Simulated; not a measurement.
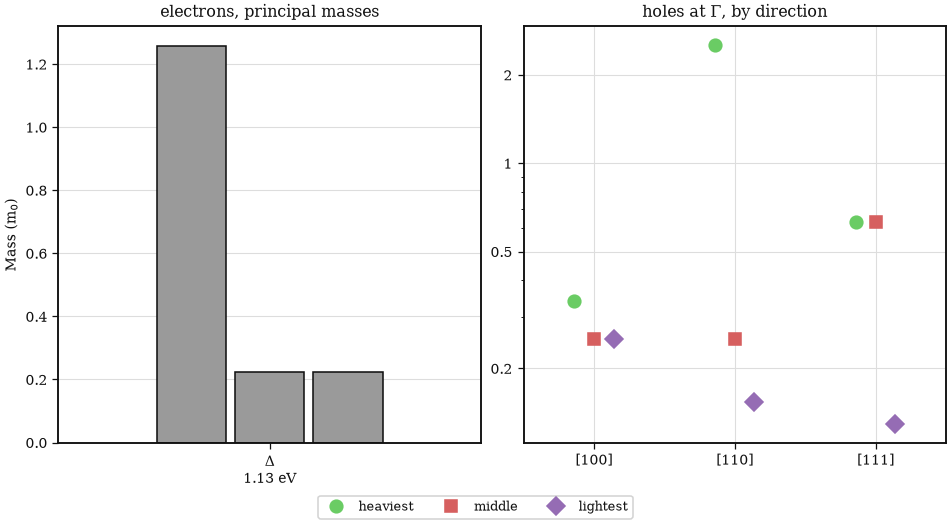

Effective masses at the band extrema of zincblende BP, space group F-43m, 2 atoms in the primitive cell (cubic a = 4.538 Å), in units of the free-electron mass, from finite differences of the levels. Left, the three principal masses of each conduction valley, with its energy above the valence top; right, the masses of the bands that meet at the valence top. Δ is the valley on the line from Γ to X.

Method: PBEsol, all-electron LAPW, no spin polarisation, no spin-orbit coupling, 8×8×8 k mesh, fixed occupations.

### What are the masses of the lowest valley?

It lies at Δ, 1.13 eV above the valence top, with one mass of 1.26 and two of 0.222. Its 6 equivalent valleys give a density-of-states mass N^(2/3) (m1 m2 m3)^(1/3) = 1.31, and averaged over them a conductivity mass 3/(1/m1 + 1/m2 + 1/m3) = 0.306.

### How do the hole masses depend on direction?

Along [100] 0.339, 0.252 and 0.252; along [110] 2.52, 0.252 and 0.153; along [111] 0.631, 0.631 and 0.13.

LDA, GGA and most meta-GGA functionals understate gaps. Without spin-orbit coupling the bands that meet at the top aren't the heavy and light holes of experiment. An understated gap makes light masses too light.

Timing: the run behind this (2 atoms in its input) took 4.1 s of wall time on one thread of Arm Neoverse V2, with a peak memory of 0.2 GiB. The command was `dft run input.yaml --threads 1 --pin off --max-ram 3072MiB --backend cpu --events-out ev --progress --plain --runs-dir out`. The host was shared, so the time is rough. The program was a development build.
